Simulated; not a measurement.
## TiHIClOF: single-point calculation

- system: TiHIClOF, SMILES [OH][Ti]([F])([Cl])[I]
- method: UKS B97M-V/def2-mTZVP

The geometry comes from this level: PBE0-D4/def2-TZVP.

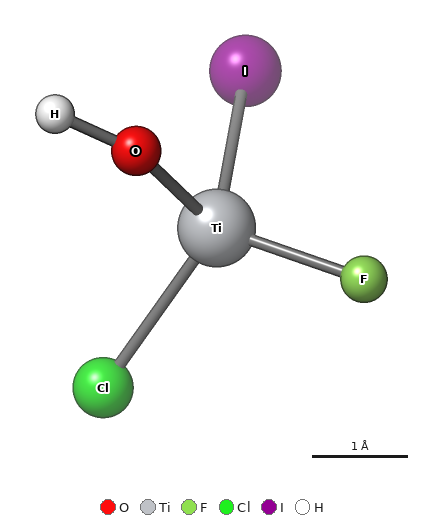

Figure 1. The structure as given in the input (ball-and-stick view, seen at a tilt). Sticks mark near contacts. Bond lengths as drawn: Cl–Ti 2.18 Å, F–Ti 1.74 Å, H–O 0.96 Å, I–Ti 2.56 Å and O–Ti 1.75 Å.

## Key numbers

```tsv
quantity	value
outcome	converged
total energy	−48515.2618 eV
SCF solution under orbital rotations	stable
hardware	4 threads of Arm Neoverse V1, 23 GiB of memory available, shared host
wall time	42 s (CPU time 2.7 min)
peak memory	0.62 GiB
```

## Input file
```yaml
crystal:
  periodic: [false, false, false]
  atoms:
    - {symbol: O, position_ang: [0.153893, 0.015542, 1.398376]}
    - {symbol: Ti, position_ang: [0.197288, -0.160635, -0.344360]}
    - {symbol: F, position_ang: [1.760398, -0.764352, -0.816712]}
    - {symbol: Cl, position_ang: [-1.389310, -1.516073, -0.982322]}
    - {symbol: I, position_ang: [-0.221505, 2.130300, -1.405236]}
    - {symbol: H, position_ang: [-0.458564, 0.231319, 2.103953]}
basis:
  gaussian: {orbitals: def2-mTZVP, nuclear_model: gaussian}
magnetization: {spin_polarized: true, initial_magnetization: 0}
hamiltonian: {xc: {name: B97M-V}}
scf: {lower_state_search: full}
```

Launch command:
```bash
dft run in.yaml --threads 4 --pin off --events-out ev --progress --plain --max-ram 10444MiB
```

## Output
```
Functional definition: B97M-V
  name "B97M-V"
  cite "Mardirossian & Head-Gordon, J. Chem. Phys. 142, 074111 (2015) doi:10.1063/1.4907719"
  cite "Becke, J. Chem. Phys. 107, 8554 (1997) doi:10.1063/1.475007"
  cite "Vydrov & Van Voorhis, J. Chem. Phys. 133, 244103 (2010) doi:10.1063/1.3521275"
  # Of w^i u^j: cxij and so on, Table III.
  parameter cx00 = 1.000
  parameter cx01 = 1.308
  parameter cx02 = 1.901
  parameter cx10 = 0.416
  parameter cx11 = 3.070
  parameter css00 = 1.000
  parameter css02 = -1.855
  parameter css10 = -5.668
  parameter css32 = -20.497
  parameter css42 = -20.364
  parameter cos00 = 1.000
  parameter cos01 = 1.573
  parameter cos03 = -6.298
  parameter cos10 = 2.535
  parameter cos32 = -6.427
  parameter b = 6.0
  parameter c = 0.01
  gx(w, u) = cx00 + cx01*u + cx02*u^2 + (cx10 + cx11*u)*w
  gss(w, u) = css00 + css02*u^2 + css10*w + (css32*w^3 + css42*w^4)*u^2
  gos(w, u) = cos00 + cos01*u + cos03*u^3 + cos10*w + cos32*w^3*u^2
  exchange = spin_sum(e_x_unif_s*gx(b97_w, b97_u_x))
  correlation = spin_sum(e_c_pw_mod_same_spin*gss(b97_w, b97_u_same))
      + integral(e_c_pw_mod_opposite_spin*gos(b97_w_opposite, b97_u_opposite)) + vv10(b, c)
1223 factors; their error is unknown
mean field evaluation 1: about -48506.3299 eV, gradient 5.1e1 eV
mean field evaluation 2: about -48253.3353 eV, gradient 2.8e2 eV
mean field evaluation 4: about -48498.6753 eV, gradient 6.8e1 eV
mean field evaluation 8: about -48515.2667 eV, gradient 6.6e-1 eV
mean field evaluation 16: about -48438.0854 eV, gradient 1.3e2 eV
mean field evaluation 32: about -48515.2775 eV, gradient 6.9e-2 eV
mean field evaluation 64: about -48515.2617 eV, gradient 4.5e-4 eV
mean field evaluation 96: about -48515.2617 eV, gradient 1.9e-4 eV
mean field -48515.26170794 eV, -1782.9029829413 hartree, gradient 2.3e-5 eV, S^2 0.000000; 5 other end points of the search recorded, 0 dependent functions left out
reference -48515.26176871 eV, -1782.9029851744 hartree; 41, 41 occupied and 96, 96 virtual orbitals, 1223 factors
Total energy: -48515.26176871 eV, -1782.9029851744 hartree
```
